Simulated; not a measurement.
# PbS (I4/mmm): how far a G0W0 gap depends on its settings, part 2 of 2

Plane waves.

## Step 9: A finer mesh, 4×4×4

input.yaml reads:

```yaml
crystal:
  lattice:
    - [5.955593551, 0.0, 0.0]
    - [0.0, 2.9685444025, 2.9685444272]
    - [0.0, -2.9685444025, 2.9685444272]
  atoms:
    - { symbol: Pb, position: [0.7498944867, 0.260518519, 0.760518519] }
    - { symbol: Pb, position: [0.2501055133, 0.760518519, 0.260518519] }
    - { symbol: S, position: [0.749662108, 0.760481481, 0.260481481] }
    - { symbol: S, position: [0.250337892, 0.260481481, 0.760481481] }
kpoints:
  mp_grid: { grid: [4, 4, 4] }
hamiltonian:
  xc: pbe
scf:
  occupations: { method: fixed }
gw:
  n_empty_bands: 170
  ecut_chi: 80
  qp_bands: [v2, c2]
  qp_kpoints: band_edges
  screening: { model: contour_deformation }
```

Run with:

```console
dft run input.yaml --threads 2 --pin off --max-ram 3686MiB --backend cpu --events-out ev --progress --plain --runs-dir out
```

The log of the run, cut to the lines that bear on the results:

```text
Warning: RAYON_NUM_THREADS=2 ignored (pool sized by the plan → 2); use --threads N
[...]
Pseudopotentials: kind: paw
Pseudopotential: Pb, paw, valence charge 14, recommended cutoff 420 eV (normal), Pb.paw
Pseudopotential: S, paw, valence charge 6, recommended cutoff 420 eV (normal), S.paw
Functional definition: PBE
[...]
Crystal: 4 atoms, lattice volume = 104.964 Å³
Basis set: ecut = 420 eV, 1999 PW (Γ)
Bands: 24, of which v1, the nominal top of the filled ones, is band 20 counted from 1 (19 counted from 0)
Symmetry: 4 space group operations
Space group: Aem2 (ITA 39), of the structure as read, at distance tolerance 4.7e-5 Å
k-points: 21 of 64 (time reversal used)
[...]
SCF iter   1: F=—  HF=-25619.091570 eV  |F-HF|=—  |Δ(HF+E_count)|=         —  Δρ=9.75e-4  dr2=1.39e-3  ethr=1.77e-3  ⟨swp⟩=4.9  Hψ=2007  notcnv=0  defer=36
[...]
    16    19      8.3583   -17.6411     1.0993   -16.4888  0.7272     8.3050     8.3052  root
    16    20      8.3583   -17.6411     1.0993   -16.4888  0.7272     8.3050     8.3052  root
    16    21      8.7356    -7.8615    -3.3022   -11.1955  0.7544     8.7674     8.7673  root
    16    22      8.7356    -7.8615    -3.3022   -11.1955  0.7544     8.7674     8.7673  root
    17    19      7.5524   -16.7045     1.3461   -15.2262  0.7227     7.4186     7.4202  root
    17    20      7.5618   -16.7082     1.3414   -15.2360  0.7229     7.4293     7.4309  root
    17    21      9.7908    -9.1760    -3.3267   -12.6394  0.7434     9.9291     9.9274  root
    17    22      9.8033    -9.1816    -3.3320   -12.6519  0.7432     9.9433     9.9417  root
    19    19      7.5524   -16.7045     1.3461   -15.2262  0.7227     7.4186     7.4202  root
    19    20      7.5618   -16.7082     1.3414   -15.2360  0.7229     7.4293     7.4309  root
    19    21      9.7908    -9.1760    -3.3267   -12.6394  0.7434     9.9291     9.9274  root
    19    22      9.8033    -9.1816    -3.3320   -12.6519  0.7432     9.9433     9.9417  root
```

Run time: 2.4 min. Hardware: 2 threads of Arm Neoverse V1, shared host; peak memory 0.64 GiB.

On its 4×4×4 mesh the gap goes from 0.38 eV (PBE) to 0.46 eV, a shift of +0.08 eV, with 170 empty bands and a screening cutoff of 80 eV. The renormalisation factors Z of the two edge bands lie between 0.71 and 0.75.

## Step 10: Norm-conserving pseudopotentials

Edit input.yaml of step 9 so:

```diff
@@ -11,5 +11,6 @@
 kpoints:
-  mp_grid: { grid: [4, 4, 4] }
+  mp_grid: { grid: [2, 4, 4] }
 hamiltonian:
   xc: pbe
+  pseudopotentials: { kind: nc }
 scf:
@@ -17,4 +18,4 @@
 gw:
-  n_empty_bands: 170
-  ecut_chi: 80
+  n_empty_bands: 394
+  ecut_chi: 140
   qp_bands: [v2, c2]
```

Run with:

```console
dft run input.yaml --threads 2 --pin off --max-ram 3686MiB --backend cpu --events-out ev --progress --plain --runs-dir out
```

The log of the run:

```text
Warning: RAYON_NUM_THREADS=2 ignored (pool sized by the plan → 2); use --threads N
[... 1 set-up line as earlier in the session ...]
Pseudopotentials: kind: nc
Pseudopotential: Pb, nc, valence charge 14, recommended cutoff 850 eV (normal), Pb.nc.paw (PseudoDojo's, or run here from an input of PseudoDojo's: the run reads no file of this project's for it)
Pseudopotential: S, nc, valence charge 6, recommended cutoff 770 eV (normal), S.nc.paw (PseudoDojo's, or run here from an input of PseudoDojo's: the run reads no file of this project's for it)
[... 5 set-up lines as earlier in the session ...]
Crystal: 4 atoms, lattice volume = 104.964 Å³
Basis set: ecut = 850 eV, 5853 PW (Γ)
Bands: 24, of which v1, the nominal top of the filled ones, is band 20 counted from 1 (19 counted from 0)
[... 2 set-up lines as earlier in the session ...]
k-points: 14 of 32 (time reversal used)
Non-local potential: Pb, projectors of the file, l = 0: 3, l = 1: 2, l = 2: 2, l = 3: 1
[... 1 set-up line as earlier in the session ...]
Initial density: superposition of atomic densities (chi_scale 0.1, normalization cell, long waves kept (reshape's long-wave potential 0.00 eV rms))
[... 2 set-up lines as earlier in the session ...]
SCF iter   1: F=—  HF=-4404.590017 eV  |F-HF|=—  |Δ(HF+E_count)|=         —  Δρ=3.27e-2  dr2=2.45e0  ethr=3.10e-3  ⟨swp⟩=5.1  Hψ=1322  notcnv=0  defer=23
preconditioner: auto → Resta (q_TF=auto, 2.323 Å⁻¹)  ε∞=3.7  [insulator: Δε(μ)=0.772 eV  Ē_g=13.966 eV  n_scr=20 (ndim 8)  ℏωp=22.9 eV  f_vac=0.000  ε∞_Penn≈3.7]
SCF iter   2: F=—  HF=-4403.962497 eV  |F-HF|=—  |Δ(HF+E_count)|=   6.28e-1  Δρ=1.27e-2  dr2=2.54e-1  ethr=3.10e-3  ⟨swp⟩=2.6  Hψ=582  notcnv=0  defer=25
SCF iter   3: F=—  HF=-4403.937014 eV  |F-HF|=—  |Δ(HF+E_count)|=   2.55e-2  Δρ=5.17e-3  dr2=2.34e-2  ethr=6.35e-4  ⟨swp⟩=2.1  Hψ=443  notcnv=0  defer=27
SCF iter   4: F=—  HF=-4403.946737 eV  |F-HF|=—  |Δ(HF+E_count)|=   9.72e-3  Δρ=4.68e-4  dr2=2.69e-4  ethr=5.84e-5  ⟨swp⟩=2.1  Hψ=524  notcnv=0  defer=27
SCF iter   5: F=—  HF=-4403.947275 eV  |F-HF|=—  |Δ(HF+E_count)|=   5.38e-4  Δρ=1.18e-4  dr2=1.72e-5  ethr=6.72e-7  ⟨swp⟩=2.1  Hψ=515  notcnv=0  defer=27
SCF iter   6: F=—  HF=-4403.947293 eV  |F-HF|=—  |Δ(HF+E_count)|=   1.72e-5  Δρ=1.77e-5  dr2=2.43e-7  ethr=4.31e-8  ⟨swp⟩=2.4  Hψ=559  notcnv=0  defer=23
SCF iter   7: F=-4403.947293 eV  HF=-4403.947293 eV  |F-HF|=1.66e-8  |Δ(HF+E_count)|=   5.02e-7  Δρ=4.51e-6  dr2=2.64e-8  ethr=2.50e-10  ⟨swp⟩=6.5  Hψ=1455  notcnv=0
SCF 1 converged in 7 iterations: F = -4403.947293 eV  dr2 = 2.64e-8
NSCF: frozen V_eff on 14 k-points
```

It took 1.7 min on 2 threads of Arm Neoverse V1, shared host.

Time ran out before the end; no value is taken from it.

## Step 11: All runs side by side

The summary covers parts 1 to 2.

| start | potentials | frequencies | empty bands | cutoff (eV) | mesh | Kohn-Sham gap (eV) | G0W0 gap (eV) |
| --- | --- | --- | --- | --- | --- | --- | --- |
| PBE | PAW | full | 170 | 80 | 2×4×4 | 0.36 | 0.42 |
| PBE | PAW | full | 394 | 140 | 2×4×4 | 0.36 | 0.53 |
| HSE06 | PAW | full | 394 | 140 | 2×4×4 | 0.83 | 0.79 |
| LDA | PAW | full | 394 | 140 | 2×4×4 | 0.22 | 0.52 |
| r2SCAN | PAW | full | 394 | 140 | 2×4×4 | 0.62 | 0.70 |
| PBE | PAW | pole | 394 | 140 | 2×4×4 | 0.36 | 0.47 |
| PBE | PAW | full | 170 | 80 | 4×4×4 | 0.38 | 0.46 |

Gaps are those on each run's own mesh. Runs that failed or were set aside have no row.

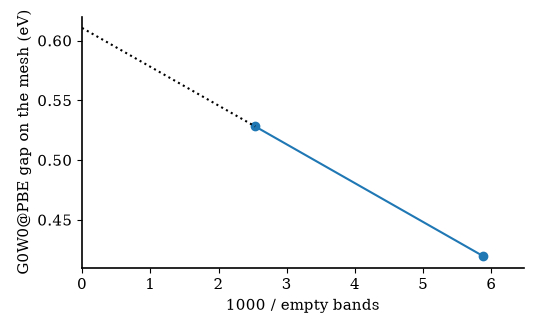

The gap against the inverse number of bands (the cutoff rises with it); dotted: a straight line through the last two points.

**Reading.** With bands and cutoff raised together, from 170 bands at 80 eV to 394 at 140 eV, the gap moves by +0.11 eV; the steps shown don't fix a limit. The starting point matters: against PBE, HSE06 gives +0.26 eV, LDA gives -0.01 eV, r2SCAN gives +0.17 eV. The plasmon pole changes the gap by -0.057 eV. On the finer mesh the quasiparticle shift is +0.08 eV, against +0.06 eV on the coarse one. Spin-orbit coupling is left out.
